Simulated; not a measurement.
# LiVS₂: spin-wave dispersion

LiVS₂ in the trigonal space group P3̄m1, with a = 3.380 Å and c = 6.138 Å. Magnons computed with PBEsol with a Hubbard term (U − J = 3.2 eV on V, a chosen value on which the result depends), from exchange couplings between the atomic moments.

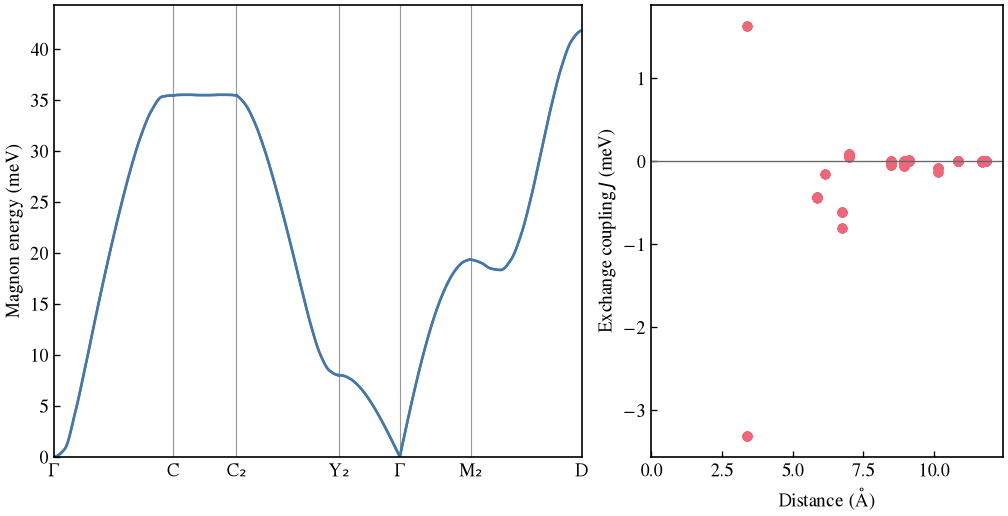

The order computed is antiferromagnetic, with moments of 1.70 μB on V. Of the magnetic orders that were compared for this material it has the lowest energy; the real crystal may still order differently. Two branches, one for each magnetic atom of the cell and coinciding, reach up to 41.8 meV, at D. The right-hand panel shows the strongest couplings. The largest, −3.3 meV between V atoms 3.38 Å apart, favours antiparallel moments. Energies are minus the sum of J e·e′ over all pairs, each counted twice, with unit vectors e. The energy of a magnon is set by couplings divided by the moment that turns. Here that is 1.9 μB an atom, more than the 1.7 μB inside the region counted as the atom: part of the spin density lies outside it. The path runs in the Brillouin zone of the magnetic cell, which is smaller than that of the crystal. The calculation knows no magnetic anisotropy, which would open a small gap at Γ.

Measured cost: 23 min on 4 threads of Arm Neoverse V2, shared host (SCF, exchange couplings and bands, from a saved state, PBEsol+U, spin-polarised, LiVS2, 8 atoms, k-mesh 10×5×10, cutoff 420 eV). The earlier runs whose files it reads are not counted.
